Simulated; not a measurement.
## BN: single-point calculation

BN (P1, 12 atoms in the cell), computed with DFT PBEsol, scalar-relativistic, plane waves, PAW, PAW set soft_1, no spin polarisation.

The structure derives from a Materials Project entry. Figures and captions count atoms from 1; the log counts them from 0 in places.

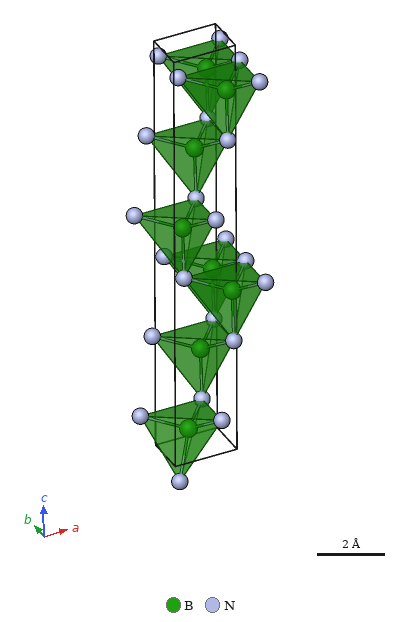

**Figure 1.** The input geometry (polyhedral view of the cell of the calculation, set on other vectors, seen slightly off an axis; polyhedra are completed across the faces of the cell). An atom can appear more than once, as a periodic image.

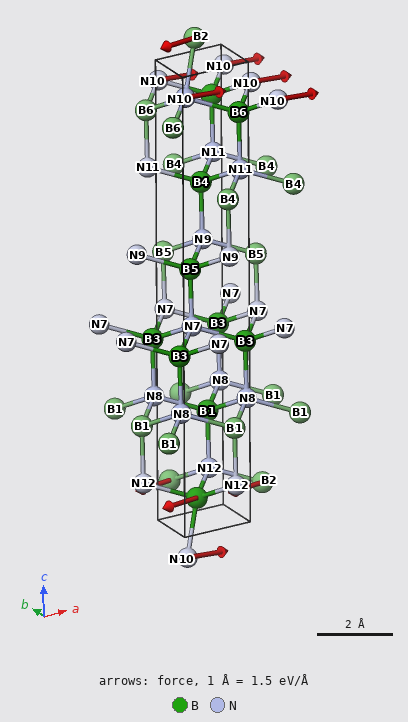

**Figure 2.** Forces on the atoms as red arrows (ball-and-stick view of the cell of the calculation, set on other vectors, seen slightly off an axis; neighbours outside the cell are drawn fainter; atoms are numbered from 1 in the order of the input); the smallest are left out. The largest act on N10 (2.30 eV/Å); B2 (2.05 eV/Å). The geometry is not a stationary point of this energy.

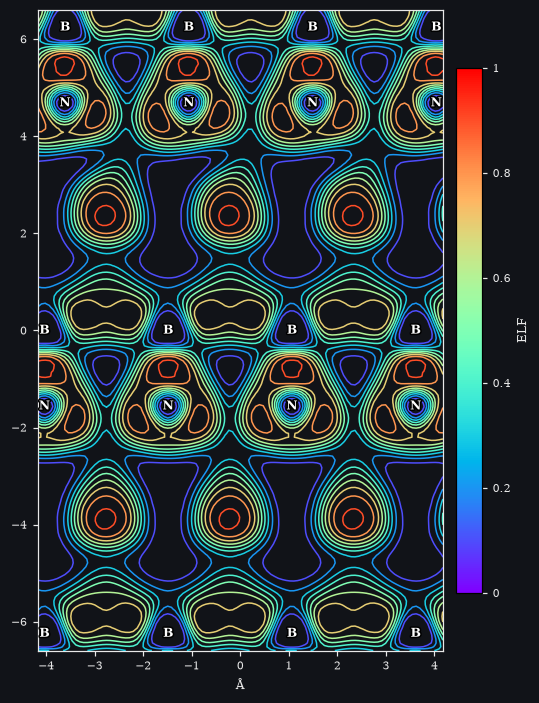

**Figure 3.** ELF on the (010) plane of the conventional cell. The section cuts through B and N sites. The fields are those of the smooth PAW valence density.

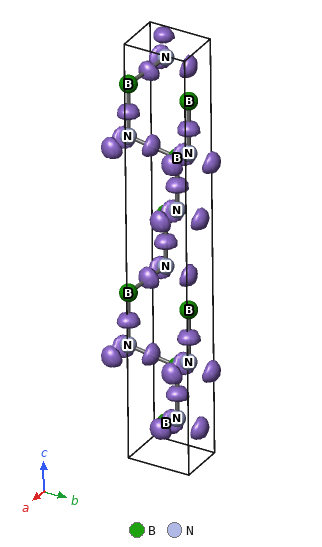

**Figure 4.** Isosurface of the ELF at 0.85 (purple), seen slightly off an axis. Only the valence region is drawn (cores and ρ < 0.01 e/Å³ removed). Sticks mark near contacts. The outline is the cell set on symmetry axes. The ELF exceeds this value in 24 regions between bonded B–N atoms (shared pairs), counted in one cell of 12 atoms. Profiles from the grid: B–N (1.56 Å): the ELF peaks at about 0.95 between the atoms (a shared but strongly polarised pair). B–N (1.62 Å): the ELF peaks at about 0.90 between the atoms (a polar covalent bond).

These pictures come from the run below.

### Input
```yaml
crystal:
  lattice:
    - [1.8026024952, -1.8026024952, 0.0]
    - [1.8026024952, 0.0, -1.8026024952]
    - [7.5108437299, 7.2104099807, 6.9099762315]
  atoms:
    - { symbol: B, position: [0.3333333333, 0.2951444444, 0.2291333333] }
    - { symbol: B, position: [0.6666666667, 0.6562555556, 0.0624666667] }
    - { symbol: B, position: [0.0, -0.0659666667, 0.3958] }
    - { symbol: B, position: [0.3333333333, 0.2118111111, 0.7291333333] }
    - { symbol: B, position: [0.6666666667, 0.5729222222, 0.5624666667] }
    - { symbol: B, position: [0.0, 0.8507, 0.8958] }
    - { symbol: "N", position: [0.6666666667, 0.5937555556, 0.4374666667] }
    - { symbol: "N", position: [1.0, 0.9548666667, 0.2708] }
    - { symbol: "N", position: [0.3333333333, 0.2326444444, 0.6041333333] }
    - { symbol: "N", position: [0.6666666667, 0.5104222222, 0.9374666667] }
    - { symbol: "N", position: [0.0, -0.1284666667, 0.7708] }
    - { symbol: "N", position: [0.3333333333, 0.3159777778, 0.1041333333] }
basis:
  ecutwfc: 520.0
kpoints:
  mp_grid: { grid: [10, 10, 2] }
hamiltonian:
  xc: pbesol
  pseudopotentials: { kind: paw, paw: { folder: soft_1 } }
scf:
  occupations: { method: gaussian, width: 0.05 }
output:
  forces: true
  stress: true
  eigenvalues: true
  write_density: true
  write_potential: true
  elf: true
  volumetric_format: npy
```

Launched with:
```bash
dft run input.yaml --threads 2 --pin off --max-ram 4096MiB --backend cpu --events-out ev --progress --plain --runs-dir out
```

### Log
```
Warning: [file] the record states the generating functional pbe (its physics header spells it `PBE`), which answers neither for hamiltonian.xc's functional nor for the pbesol family's — results may be inconsistent (PPs are generated against a specific XC)
Warning: [file] the record states the generating functional pbe (its physics header spells it `PBE`), which answers neither for hamiltonian.xc's functional nor for the pbesol family's — results may be inconsistent (PPs are generated against a specific XC)
Engine: dft, aarch64-unknown-linux-gnu
Pseudopotentials: kind: paw
Pseudopotential: B, paw, valence charge 3, recommended cutoff 420 eV (normal), [file]
Pseudopotential: N, paw, valence charge 5, recommended cutoff 420 eV (normal), [file]
Functional definition: PBEsol
  exchange = pbesol_x
  correlation = pbesol_c
Crystal: 12 atoms, lattice volume = 70.288 Å³
Basis set: ecut = 520 eV, 1905 PW (Γ), exchange–correlation on 40×40×192 points (8 copies of the dense FFT grid, shifted against one another)
Bands: 36, of which v1, the nominal top of the filled ones, is band 24 counted from 1 (23 counted from 0)
Symmetry: 1 space group operations
Space group: P1 (ITA 1), of the structure as read, at distance tolerance 4.1e-5 Å
k-points: 104 of 200 (time reversal used)
Non-local potential: B, projectors of the file, l = 0: 2, l = 1: 2, l = 2: 1
Non-local potential: N, projectors of the file, l = 0: 2, l = 1: 2, l = 2: 1
PAW form: soft (Blöchl's): semilocal exchange-correlation on the pseudo side does not see the compensation charge
PAW frozen core: B, regenerated for the run's functional, and the local potential with it (the file was generated under x = pbe(κ = 0.804, μ = 0.2195149727645171), c = pbe(β = 0.06672455060314922))
PAW frozen core: N, regenerated for the run's functional, and the local potential with it (the file was generated under x = pbe(κ = 0.804, μ = 0.2195149727645171), c = pbe(β = 0.06672455060314922))
PAW one-centre angular grid: B, 110 points (default); XC on 64 Gauss nodes
PAW one-centre angular grid: N, 110 points (default); XC on 64 Gauss nodes
Initial density: superposition of atomic densities (chi_scale 0.1, normalization cell, long waves kept (reshape's long-wave potential 0.00 eV rms))
Initial wavefunctions: pseudopotential atomic-orbital guess
Functional: x = pbesol(κ = 0.804, μ = 0.12345679012345678), c = pbesol(β = 0.046)
SCF iter   1: F=—  HF=-3206.337835 eV  |F-HF|=—  |Δ(HF+E_count)|=         —  Δρ=1.41e-1  dr2=1.12e1  ethr=3.10e-3  ⟨swp⟩=6.8  Hψ=17112  notcnv=0  defer=74
preconditioner: auto → none  [insulator: Δε(μ)=4.963 eV  Ē_g=18.224 eV  σ=0.050 eV  W_gap=1.00  n_scr=10 (ndim 8)  ℏωp=30.7 eV  f_vac=0.000  D(μ)=0.00/eV (n_scr^D=0)  ε∞_Penn≈3.8]
SCF iter   2: F=—  HF=-3202.731758 eV  |F-HF|=—  |Δ(HF+E_count)|=    3.61e0  Δρ=4.96e-2  dr2=9.42e-1  ethr=3.10e-3  ⟨swp⟩=2.9  Hψ=8152  notcnv=0  defer=652
SCF iter   3: F=—  HF=-3202.522114 eV  |F-HF|=—  |Δ(HF+E_count)|=   2.10e-1  Δρ=1.35e-2  dr2=6.21e-2  ethr=1.96e-3  ⟨swp⟩=2.1  Hψ=3855  notcnv=0  defer=652
SCF iter   4: F=—  HF=-3202.518267 eV  |F-HF|=—  |Δ(HF+E_count)|=   3.85e-3  Δρ=1.20e-3  dr2=3.79e-4  ethr=1.29e-4  ⟨swp⟩=2.9  Hψ=6020  notcnv=0  defer=652
SCF iter   5: F=—  HF=-3202.518402 eV  |F-HF|=—  |Δ(HF+E_count)|=   1.34e-4  Δρ=2.22e-4  dr2=3.33e-5  ethr=7.90e-7  ⟨swp⟩=2.0  Hψ=4963  notcnv=0  defer=652
SCF iter   6: F=—  HF=-3202.518404 eV  |F-HF|=—  |Δ(HF+E_count)|=   2.76e-6  Δρ=3.25e-5  dr2=6.09e-7  ethr=6.93e-8  ⟨swp⟩=2.0  Hψ=5555  notcnv=0  defer=652
SCF iter   7: F=-3202.518404 eV  HF=-3202.518404 eV  |F-HF|=2.67e-8  |Δ(HF+E_count)|=   9.13e-8  Δρ=9.93e-6  dr2=5.32e-8  ethr=2.08e-10  ⟨swp⟩=18.2  Hψ=30141  notcnv=0
SCF 1 converged in 7 iterations: F = -3202.518404 eV  dr2 = 5.32e-8
  greatest PAW one-centre occupation: 0.788 electrons in one spin orbital (limit 2), on the N atom at site 11 (counted from 0), in its partial waves of l = 0
SCF converged after 7 iterations
Free energy (F): -3202.518404 eV
Harris-Foulkes:  -3202.518404 eV  (|F-HF|=2.67e-8)
Internal energy: -3202.518404 eV  (E = F + TS)
E sigma→0 (E₀):  -3202.518404 eV
Fermi energy:    13.354813 eV
--- Per-component energies (eV) ---
  E_band       = 160.600304
  E_kinetic    = 1099.885827
  E_local      = -939.646023  (includes V_loc(G=0)·N_el)
  E_nonlocal   = 254.742940
  E_hartree    = 287.956056
  E_xc         = -555.185790
  E_vxc        = -689.204710  (∫ρ·V_xc dr)
  E_paw        = -1192.788941  (= ΣΔE_a)
  E_vpaw       = -141.089703  (= ΣTr[D̂ρ^β])
  E_aug_tail   = -0.000086  (compensation charges beyond the density's cutoff)
  E_ewald      = -2157.739245
  E_core_change = 0.256858  (= ΣΔE_core)
  E_smearing   = -0.000000  (= −TS)
  E_closure    = -0.000000  (closes the sum)
  Σ components = -3202.518404   (vs F -3202.518404, Δ=0.00e0)
--- Forces (eV/Å), atoms counted from 1 ---
  atom   1  B     -0.06376015     0.09047445     0.13487451
  atom   2  B     -1.49766932    -0.08029276     1.39691141
  atom   3  B      0.01723418     0.02779452     0.03504503
  atom   4  B      0.00783171     0.02453594     0.04136242
  atom   5  B      0.02394986     0.02593214     0.02779570
  atom   6  B      0.02046790    -0.15076453     0.02809003
  atom   7  N     -0.02692080    -0.02566844    -0.02572409
  atom   8  N     -0.04824488    -0.02263546    -0.00277676
  atom   9  N     -0.01504723    -0.02652091    -0.03817547
  atom  10  N      1.61249213    -0.12856304    -1.63179305
  atom  11  N      0.09233867    -0.05016761    -0.19007719
  atom  12  N     -0.12267268     0.31587938     0.22447344
  max |Σ_I F_I| component: 5.98e-6 eV/Å
--- Stress (GPa, compression-positive) ---
       -9.257740      -4.673103       1.118898
       -4.673103       2.272626       6.460017
        1.118894       6.460015       6.824258
  P = ⅓ Tr σ = -0.0536 GPa (-0.536 kbar)
--- Band table (eV; the first three rows and the last of 104) ---
  k-point 0: bands = ["-9.0883", "-8.4246", "-8.3726", "-6.5272", "-6.4735", "-4.7539", "0.4308", "3.2832", "3.3766", "8.2021", "8.2939", "9.2729", "9.3537", "9.6249", "9.6557", "9.7190", "9.8637", "10.4182", "10.6168", "10.6690", "10.7313", "11.1320", "11.2506", "11.5566", "19.3446", "20.0054", "20.0823", "20.3371", "20.5768", "20.7328", "20.8036", "20.9750", "21.1135", "21.1705", "21.3337", "21.4079"]
  k-point 1: bands = ["-8.9605", "-8.8630", "-7.5980", "-7.5547", "-5.4052", "-5.3090", "1.2697", "1.3848", "5.7078", "5.8081", "9.3303", "9.3636", "9.4342", "9.5584", "9.9018", "10.0935", "10.1311", "10.2591", "10.3393", "10.4815", "10.9386", "11.0864", "11.1385", "11.2458", "19.3467", "20.1139", "20.2581", "20.3492", "20.3970", "20.4981", "20.8066", "20.9210", "21.1386", "21.3653", "21.3895", "21.5528"]
  k-point 2: bands = ["-8.8697", "-8.2200", "-8.1485", "-6.3530", "-6.2537", "-4.5890", "0.6488", "3.3877", "3.5588", "8.0429", "8.1445", "8.4073", "8.5886", "8.9154", "9.0147", "9.2910", "9.4763", "9.7884", "9.8359", "9.9769", "10.3373", "10.8007", "10.9195", "11.3853", "19.1456", "19.9149", "20.1918", "20.5666", "20.6501", "20.8397", "20.9836", "21.1476", "21.4327", "21.7107", "21.7841", "21.9504"]
  k-point 103: bands = ["-4.7812", "-4.5770", "-4.4610", "-4.1139", "-3.7722", "-3.5050", "0.6762", "0.8346", "2.0113", "2.5001", "2.6105", "2.6256", "5.6626", "5.8824", "5.9000", "6.4007", "6.5124", "6.8371", "7.5090", "7.5979", "8.3945", "8.7494", "8.9909", "9.0833", "16.1598", "16.4202", "18.5537", "18.7444", "20.3049", "20.8828", "21.1388", "21.2398", "21.5653", "22.1833", "22.4799", "22.7099"]
```

### Key numbers

- outcome: converged
- space group (tolerance 0.01 Å): P1 (1)
- electrons treated: 48
- free energy: −3202.5184 eV
- Fermi energy: 13.355 eV
- gap on the k-point mesh: 3.60 eV
- pressure: −0.05 GPa
- largest force (length of the vector): 2.298 eV/Å
- hardware: 2 threads of Arm Neoverse N1, 98 GiB of memory available, shared host
- wall time: 43 s (CPU time 84 s)
- peak memory: 0.51 GiB

Warnings of the run: the PAW datasets were made with another functional.
